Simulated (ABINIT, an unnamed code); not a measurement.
# How the form of the self-energy moves the gap of CsPbF3 (Pm-3m)

How much does the gap of CsPbF3 (Pm-3m) depend on the approximation to the self-energy?

Program: ABINIT 10.8.3. Level of theory: PBEsol and many-body steps on it, plane waves. Results are calculated unless marked as measured.

## (1) The starting structure

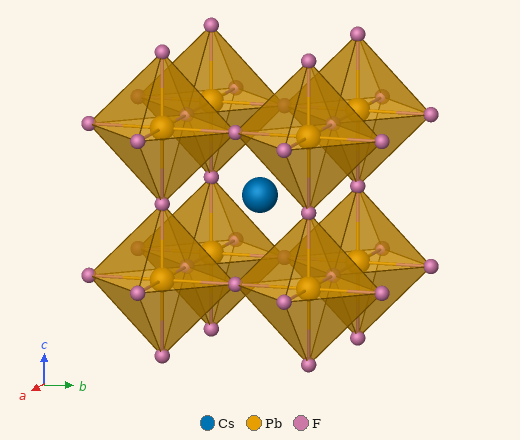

The starting structure, seen slightly off an axis (caesium blue, lead orange, fluorine pink). Some periodic images of atoms are drawn too.

The cell and positions come from the Crystallography Open Database and are kept as given unless a step says otherwise. Spin-orbit coupling is left out unless a step names it.

## (2) Empty states on the mesh, 2×2×2 mesh, 216 bands

This step: ABINIT 10.8.3; DFT, PBEsol, plane waves, norm-conserving pseudopotentials.

The sums over transitions need many empty states on a uniform mesh; this step solves for them.

The input, run.abi:

```
acell 3*1.0 Angstrom
rprim 
  4.774800000000 0.000000000000 0.000000000000
  0.000000000000 4.774800000000 0.000000000000
  0.000000000000 0.000000000000 4.774800000000
ntypat 3
znucl 55 82 9
natom 5
typat 1 2 3 3 3
xred 
  0.500000000000 0.500000000000 0.500000000000
  0.000000000000 0.000000000000 0.000000000000
  0.500000000000 0.000000000000 0.000000000000
  0.000000000000 0.500000000000 0.000000000000
  0.000000000000 0.000000000000 0.500000000000
pp_dirpath "pseudos"
pseudos "Cs.upf, Pb.upf, F.upf"
ecut 36
ngkpt 2 2 2
nshiftk 1
shiftk 0 0 0
kptopt 1
chksymbreak 0
iscf -2
irdden 1
istwfk *1
nband 216
nbdbuf 18
tolwfr 1e-09
nstep 60
prtvol 0
indata_prefix "in"
outdata_prefix "out"
tmpdata_prefix "tmp"
```

Command:

```bash
$ OMP_NUM_THREADS=1 mpirun -n 4 abinit run.abi > log
```

Numbers of over 12 decimals in the logs are rounded to 6 here.

The log of the run:

```text
.Version 10.8.3 of ABINIT. v10.8.2 released Aug 2026.

 Symmetries : space group Pm -3 m (#221); Bravais cP (primitive cubic)
[... echo of the input left out ...]
== DATASET  1 ==================================================================
-   mpi_nproc: 4, omp_nthreads: 1 (-1 if OMP is not activated)

--- !DatasetInfo
iteration_state: {dtset: 1, }
dimensions: {natom: 5, nkpt: 4, mband: 216, nsppol: 1, nspinor: 1, nspden: 1, mpw: 7624, }
cutoff_energies: {ecut:  36.0, pawecutdg:  -1.0, }
[...]
2.80023    2.84757    2.84757    2.84757    2.87053    2.87053    2.87053    2.87471
   2.87471    2.87471    2.91155    2.91155    2.92161    2.97109    2.97117    2.98101
 prteigrs : prtvol=0 or 1, do not print more k-points.

== END DATASET(S) ==============================================================
================================================================================

 -outvars: echo values of variables after computation  --------
            nband         216
             nkpt           4
          spgroup         221
 [... the other variables as echoed above ...]

 Calculation completed.
```

Elapsed: 76 s, on 4 MPI ranks of Arm Neoverse V2, shared host; peak memory 0.48 GiB; 5.1 min of CPU time.

Numbers from this step:

```yaml
gap: 2.530 eV
k_of_the_valence_top: 0.5, 0.5, 0.5
k_of_the_conduction_bottom: 0.5, 0.5, 0.5
least_direct_gap: 2.530 eV
k_points_computed: 4
lowest_point_of_the_top_converged_band_above_the_valence_top: 72.4351 eV
```

On this mesh the gap is 2.530 eV.

The density comes from a self-consistent run that is not shown.

## (3) Screening, 2×2×2 mesh, 94 bands, screening to 114.3 eV

The RPA dielectric matrix is built and inverted for each q.

This step: RPA screening on PBEsol, plane waves, norm-conserving pseudopotentials.

run.abi, as its differences from that of step 2:

```diff
@@ -23,10 +23,11 @@
 chksymbreak 0
-iscf -2
-irdden 1
 istwfk *1
-nband 216
-nbdbuf 18
-tolwfr 1e-09
-nstep 60
-prtvol 0
+occopt 1
+irdwfk 1
+optdriver 3
+nband 94
+ecuteps 4.2
+inclvkb 2
+awtr 1
+symchi 1
 indata_prefix "in"
```

The log of the run:

```text
.Version 10.8.3 of ABINIT. v10.8.2 released Aug 2026.

 Symmetries : space group Pm -3 m (#221); Bravais cP (primitive cubic)
[... echo of the input left out ...]
== DATASET  1 ==================================================================
-   mpi_nproc: 4, omp_nthreads: 1 (-1 if OMP is not activated)

--- !DatasetInfo
iteration_state: {dtset: 1, }
dimensions: {natom: 5, nkpt: 4, mband: 94, nsppol: 1, nspinor: 1, nspden: 1, mpw: 7624, }
cutoff_energies: {ecut:  36.0, pawecutdg:  -1.0, }
electrons: {nelect:   4.40000000E+01, charge:   0.00000000E+00, occopt:   1.00000000E+00, tsmear:   1.00000000E-02, }

 SCREENING: Calculation of the susceptibility and dielectric matrices

 Based on a program developped by R.W. Godby, V. Olevano, G. Onida, and L. Reining.
 Incorporated in ABINIT by V. Olevano, G.-M. Rignanese, and M. Torrent.
.Using double precision arithmetic ; gwpc =  8

[... cell and pseudopotentials left out ...]
--------------------------------------------------------------------------------

 ==== K-mesh for the wavefunctions ====
 Number of points in the irreducible wedge :     4
[... list of points left out ...]
 Together with 48 symmetry operations and time-reversal symmetry
 yields     8 points in the full Brillouin Zone.

 ==== Q-mesh for the screening function ====
 Number of points in the irreducible wedge :     4
[... list of points left out ...]
 Together with 48 symmetry operations and time-reversal symmetry
 yields     8 points in the full Brillouin Zone.

 setmesh: FFT mesh size selected  =    36x   36x   36
          total number of points  =        46656

 vcoul_init : cutoff-mode = AUXILIARY_FUNCTION
 q-points for optical limit:   1
     1)      0.000010    0.000020    0.000030

- screening: taking advantage of time-reversal symmetry
- Maximum band index for partially occupied states nbvw = 22
- Remaining bands to be divided among processors   nbcw = 72
- Number of bands treated by each node ~18

 Number of electrons calculated from density =   44.0000; Expected =   44.0000
 average of density, n =  0.059895
 r_s =    1.5855
 omega_plasma =   23.6075 [eV]

 calculating chi0 at frequencies [eV] :
  1    0.000000E+00    0.000000E+00
  2    0.000000E+00    2.360755E+01

--------------------------------------------------------------------------------
  q-point number  1        q = ( 0.000000, 0.000000, 0.000000) [r.l.u.]
--------------------------------------------------------------------------------
[... chi0 elements left out ...]
 For q-point:  0.000010 0.000020 0.000030
  dielectric constant =   4.4464
  dielectric constant without local fields =   5.1510

  Average fulfillment of the sum rule on Im[epsilon] for q-point    1 :     46.22  [%]
[... wings left out ...]
  q-point number  2        q = ( 0.500000, 0.000000, 0.000000) [r.l.u.]
--------------------------------------------------------------------------------
[... chi0 elements left out ...]
  Average fulfillment of the sum rule on Im[epsilon] for q-point    2 :     56.53  [%]

 [... 2 further q-points ...]
```

Elapsed: 16 s, on 4 MPI ranks; peak memory 1.1 GiB; 63 s of CPU time.

This step gave:

| Item | Value |
| --- | --- |
| ε∞ with local fields, on this mesh, along the program's q direction | 4.446 |
| the same without local fields | 5.151 |
| plasma frequency | 23.61 eV |
| plane waves in the screening matrix | 305 |

Local fields lower ε∞ by 14 %. On a Γ-centred mesh this coarse the value itself is usually too large, while a short band sum pulls it down.

## (4) G0W0, Godby-Needs plasmon pole

The self-energy is evaluated for the states that the input lists, and the levels follow from it, in one-shot runs by the linearised quasiparticle equation.

This step: G0W0 on PBEsol, plane waves, norm-conserving pseudopotentials.

run.abi, as its differences from that of step 3:

```diff
@@ -26,8 +26,17 @@
 irdwfk 1
-optdriver 3
+optdriver 4
 nband 94
+gwcalctyp 0
+ecutsigx 36
+symsigma 1
+nkptgw 2
+kptgw 
+  0.5000000000 0.5000000000 0.5000000000
+  0.0000000000 0.0000000000 0.0000000000
+bdgw 
+  19 25
+  20 25
 ecuteps 4.2
-inclvkb 2
-awtr 1
-symchi 1
+irdscr 1
+ppmodel 1
 indata_prefix "in"
```

The log of the run:

```text
.Version 10.8.3 of ABINIT. v10.8.2 released Aug 2026.

 Symmetries : space group Pm -3 m (#221); Bravais cP (primitive cubic)
[... echo of the input left out ...]
== DATASET  1 ==================================================================
-   mpi_nproc: 4, omp_nthreads: 1 (-1 if OMP is not activated)

--- !DatasetInfo
iteration_state: {dtset: 1, }
dimensions: {natom: 5, nkpt: 4, mband: 94, nsppol: 1, nspinor: 1, nspden: 1, mpw: 7624, }
cutoff_energies: {ecut:  36.0, pawecutdg:  -1.0, }
electrons: {nelect:   4.40000000E+01, charge:   0.00000000E+00, occopt:   1.00000000E+00, tsmear:   1.00000000E-02, }

 SIGMA: Calculation of the GW corrections

 Based on a program developped by R.W. Godby, V. Olevano, G. Onida, and L. Reining.
 Incorporated in ABINIT by V. Olevano, G.-M. Rignanese, and M. Torrent.
.Using double precision arithmetic ; gwpc =  8

[... cell and pseudopotentials left out ...]
--------------------------------------------------------------------------------

 ==== K-mesh for the wavefunctions ====
 Number of points in the irreducible wedge :     4
[... list of points left out ...]
 Together with 48 symmetry operations and time-reversal symmetry
 yields     8 points in the full Brillouin Zone.

 ==== Q-mesh for screening function ====
 Number of points in the irreducible wedge :     4
[... list of points left out ...]
 Together with 48 symmetry operations and time-reversal symmetry
 yields     8 points in the full Brillouin Zone.

 vcoul_init : cutoff-mode = AUXILIARY_FUNCTION
 q-points for optical limit:   1
     1)      0.000010    0.000020    0.000030
 setmesh: FFT mesh size selected  =    50x   50x   50
          total number of points  =       125000

 Number of electrons calculated from density =   44.0000; Expected =   44.0000
 average of density, n =  0.059895
 r_s =    1.5855
 omega_plasma =   23.6075 [eV]

 === KS Band Gaps ===
  >>>> For spin  1
   Minimum direct gap =   2.5304 [eV], located at k-point      :   0.5000  0.5000  0.5000
   Fundamental gap    =   2.5304 [eV], Top of valence bands at :   0.5000  0.5000  0.5000
                                       Bottom of conduction at :   0.5000  0.5000  0.5000
 SIGMA fundamental parameters:
 PLASMON POLE MODEL  1
 number of plane-waves for SigmaX                 7521
 number of plane-waves for SigmaC and W            305
 number of plane-waves for wavefunctions          7521
 number of bands                                    94
 number of independent spin polarizations            1
 number of spinorial components                      1
 number of k-points in IBZ                           4
 number of q-points in IBZ                           4
 number of symmetry operations                      48
 number of k-points in BZ                            8
 number of q-points in BZ                            8
 number of frequencies for dSigma/dE                 9
 frequency step for dSigma/dE [eV]                0.25
 number of omega for Sigma on real axis              0
 max omega for Sigma on real axis  [eV]           0.00
 zcut for avoiding poles [eV]                     0.10

 EPSILON^-1 parameters (SCR file):
 dimension of the eps^-1 matrix on file            305
 dimension of the eps^-1 matrix used               305
 number of plane-waves for wavefunctions          7521
 number of bands                                    94
 number of q-points in IBZ                           4
 number of frequencies                               2
 number of real frequencies                          1
 number of imag frequencies                          1

 matrix elements of self-energy operator (all in [eV])

 Perturbative Calculation

--- !SelfEnergy_ee
iteration_state: {dtset: 1, }
kpoint     : [   0.500,    0.500,    0.500, ]
spin       : 1
KS_gap     :    2.530
QP_gap     :    4.113
Delta_QP_KS:    1.583
data: !SigmaeeData |
     Band     E0 <VxcDFT>   SigX SigC(E0)      Z dSigC/dE  Sig(E)    E-E0       E
       19  -0.527 -21.827 -29.360   6.104   0.758  -0.319 -22.910  -1.082  -1.610
       20  -0.527 -21.827 -29.360   6.104   0.758  -0.319 -22.910  -1.082  -1.610
       21  -0.527 -21.827 -29.360   6.104   0.758  -0.319 -22.910  -1.082  -1.610
       22   3.048 -21.458 -25.605   3.417   0.796  -0.257 -22.039  -0.581   2.467
       23   5.579  -9.904  -6.117  -2.608   0.850  -0.177  -8.902   1.002   6.581
       24   5.579  -9.904  -6.117  -2.608   0.850  -0.177  -8.902   1.002   6.581
[...]
--- !SelfEnergy_ee
iteration_state: {dtset: 1, }
kpoint     : [   0.000,    0.000,    0.000, ]
spin       : 1
KS_gap     :    8.096
QP_gap     :   10.028
Delta_QP_KS:    1.931
data: !SigmaeeData |
     Band     E0 <VxcDFT>   SigX SigC(E0)      Z dSigC/dE  Sig(E)    E-E0       E
[...]
23   7.407  -7.730  -3.425  -3.298   0.860  -0.163  -6.864   0.866   8.273
       24   7.539  -7.580  -3.310  -3.133   0.858  -0.165  -6.604   0.976   8.515
       25   7.539  -7.580  -3.310  -3.133   0.858  -0.165  -6.604   0.976   8.515

== END DATASET(S) ==============================================================
================================================================================

 -outvars: echo values of variables after computation  --------
           etotal      0.0000000000E+00
            nband          94
             nkpt           4
          spgroup         221
 [... the other variables as echoed above ...]

 Calculation completed.
```

The job ended after 8.8 s (4 MPI ranks; peak memory 0.9 GiB).

This step gave:

```
G0W0 gap on the points computed              : 4.114 eV
starting gap on the mesh                     : 2.530 eV
k of the valence top                         : 0.5, 0.5, 0.5
k of the conduction bottom                   : 0.5, 0.5, 0.5
Z at the valence top                         : 0.796
Z at the conduction bottom                   : 0.85
least direct G0W0 gap on the computed points : 4.114 eV
```

The gap on the mesh goes from 2.53 eV to 4.11 eV, a correction of +1.58 eV.

## (5) G0W0, von der Linden-Horsch plasmon pole

run.abi, as its differences from that of step 4:

```diff
@@ -40,3 +40,3 @@
 irdscr 1
-ppmodel 1
+ppmodel 3
 indata_prefix "in"
```

The log of the run:

```text
.Version 10.8.3 of ABINIT. v10.8.2 released Aug 2026.

 Symmetries : space group Pm -3 m (#221); Bravais cP (primitive cubic)
[... echo of the input left out ...]
== DATASET  1 ==================================================================
-   mpi_nproc: 4, omp_nthreads: 1 (-1 if OMP is not activated)

--- !DatasetInfo
iteration_state: {dtset: 1, }
dimensions: {natom: 5, nkpt: 4, mband: 94, nsppol: 1, nspinor: 1, nspden: 1, mpw: 7624, }
cutoff_energies: {ecut:  36.0, pawecutdg:  -1.0, }
electrons: {nelect:   4.40000000E+01, charge:   0.00000000E+00, occopt:   1.00000000E+00, tsmear:   1.00000000E-02, }

 SIGMA: Calculation of the GW corrections

 Based on a program developped by R.W. Godby, V. Olevano, G. Onida, and L. Reining.
 Incorporated in ABINIT by V. Olevano, G.-M. Rignanese, and M. Torrent.
.Using double precision arithmetic ; gwpc =  8

[... cell and pseudopotentials left out ...]
--------------------------------------------------------------------------------

 ==== K-mesh for the wavefunctions ====
 Number of points in the irreducible wedge :     4
[... list of points left out ...]
 Together with 48 symmetry operations and time-reversal symmetry
 yields     8 points in the full Brillouin Zone.

 ==== Q-mesh for screening function ====
 Number of points in the irreducible wedge :     4
[... list of points left out ...]
 Together with 48 symmetry operations and time-reversal symmetry
 yields     8 points in the full Brillouin Zone.

 vcoul_init : cutoff-mode = AUXILIARY_FUNCTION
 q-points for optical limit:   1
     1)      0.000010    0.000020    0.000030
 setmesh: FFT mesh size selected  =    50x   50x   50
          total number of points  =       125000

 Number of electrons calculated from density =   44.0000; Expected =   44.0000
[...]
number of omega for Sigma on real axis              0
 max omega for Sigma on real axis  [eV]           0.00
 zcut for avoiding poles [eV]                     0.10

 EPSILON^-1 parameters (SCR file):
 dimension of the eps^-1 matrix on file            305
 dimension of the eps^-1 matrix used               305
 number of plane-waves for wavefunctions          7521
 number of bands                                    94
 number of q-points in IBZ                           4
 number of frequencies                               2
 number of real frequencies                          1
 number of imag frequencies                          1

 matrix elements of self-energy operator (all in [eV])

 Perturbative Calculation

--- !SelfEnergy_ee
iteration_state: {dtset: 1, }
kpoint     : [   0.500,    0.500,    0.500, ]
spin       : 1
KS_gap     :    2.530
QP_gap     :    4.041
Delta_QP_KS:    1.511
data: !SigmaeeData |
     Band     E0 <VxcDFT>   SigX SigC(E0)      Z dSigC/dE  Sig(E)    E-E0       E
       19  -0.527 -21.827 -29.360   6.023   0.857  -0.167 -23.121  -1.293  -1.821
       20  -0.527 -21.827 -29.360   6.023   0.857  -0.167 -23.121  -1.293  -1.821
       21  -0.527 -21.827 -29.360   6.023   0.857  -0.167 -23.121  -1.293  -1.821
[...]
--- !SelfEnergy_ee
iteration_state: {dtset: 1, }
kpoint     : [   0.000,    0.000,    0.000, ]
spin       : 1
KS_gap     :    8.096
QP_gap     :   10.125
Delta_QP_KS:    2.029
data: !SigmaeeData |
     Band     E0 <VxcDFT>   SigX SigC(E0)      Z dSigC/dE  Sig(E)    E-E0       E
[...]
24   7.539  -7.580  -3.310  -3.307   0.909  -0.100  -6.706   0.875   8.414
       25   7.539  -7.580  -3.310  -3.307   0.909  -0.100  -6.706   0.875   8.414

== END DATASET(S) ==============================================================
================================================================================

 -outvars: echo values of variables after computation  --------
           etotal      0.0000000000E+00
            nband          94
             nkpt           4
          spgroup         221
 [... the other variables as echoed above ...]

 Calculation completed.
```

It took 6.1 s on 4 MPI ranks; peak memory 0.7 GiB.

This step gave:

```
G0W0 gap on the points computed              : 4.041 eV
starting gap on the mesh                     : 2.530 eV
k of the valence top                         : 0.5, 0.5, 0.5
k of the conduction bottom                   : 0.5, 0.5, 0.5
Z at the valence top                         : 0.868
Z at the conduction bottom                   : 0.902
least direct G0W0 gap on the computed points : 4.041 eV
```

Against G0W0 in ABINIT (2×2×2 mesh, 94 bands, screening to 114.3 eV, Godby-Needs plasmon pole), the gap moves by −0.073 eV.

## (6) G0W0, Hybertsen-Louie plasmon pole

run.abi, as its differences from that of step 5:

```diff
@@ -40,3 +40,3 @@
 irdscr 1
-ppmodel 3
+ppmodel 2
 indata_prefix "in"
```

The log of the run:

```text
.Version 10.8.3 of ABINIT. v10.8.2 released Aug 2026.

 Symmetries : space group Pm -3 m (#221); Bravais cP (primitive cubic)
[... echo of the input left out ...]
== DATASET  1 ==================================================================
-   mpi_nproc: 4, omp_nthreads: 1 (-1 if OMP is not activated)

--- !DatasetInfo
iteration_state: {dtset: 1, }
dimensions: {natom: 5, nkpt: 4, mband: 94, nsppol: 1, nspinor: 1, nspden: 1, mpw: 7624, }
cutoff_energies: {ecut:  36.0, pawecutdg:  -1.0, }
[...]
Band     E0 <VxcDFT>   SigX SigC(E0)      Z dSigC/dE  Sig(E)    E-E0       E
[...]
24   7.539  -7.580  -3.310  -3.279   0.894  -0.119  -6.694   0.886   8.425
       25   7.539  -7.580  -3.310  -3.279   0.894  -0.119  -6.694   0.886   8.425

== END DATASET(S) ==============================================================
================================================================================

 -outvars: echo values of variables after computation  --------
           etotal      0.0000000000E+00
            nband          94
             nkpt           4
          spgroup         221
 [... the other variables as echoed above ...]

 Calculation completed.
```

It took 8.7 s on 4 MPI ranks; peak memory 0.89 GiB; 34 s of CPU time.

Numbers from this step:

```
G0W0 gap on the points computed              : 4.291 eV
starting gap on the mesh                     : 2.530 eV
k of the valence top                         : 0.5, 0.5, 0.5
k of the conduction bottom                   : 0.5, 0.5, 0.5
least direct G0W0 gap on the computed points : 4.291 eV
```

Against G0W0 in ABINIT (2×2×2 mesh, 94 bands, screening to 114.3 eV, Godby-Needs plasmon pole), the gap moves by +0.177 eV.

(Part 1 of 2 ends here.)

[Paths, hosts, dates, memory and timing lines, banners, echoed tables and standing remarks are left out of the program output.]

[Logs are printed without paths, hosts, clocks, repeated set-up lines and the standing remarks that a program may print on its own settings, such as how far it seeks lower states.]

[Runs of the session that timed out or met a known fault of the program may be left out.]

[Hosts, paths, dates, database ids (printed as entryN), source tags and the programs' standing remarks are cut or masked in the printed files.]

[G0W0 gaps are taken among the corrected bands and points alone; a level outside them can change the order at an edge.]

[Where the unnamed code stands beside ABINIT at settings called matched, ABINIT's density can come from a denser mesh and the files from another edition; pairs whose starting gaps differed by over 0.03 eV were left out, so agreement reads better than it is.]
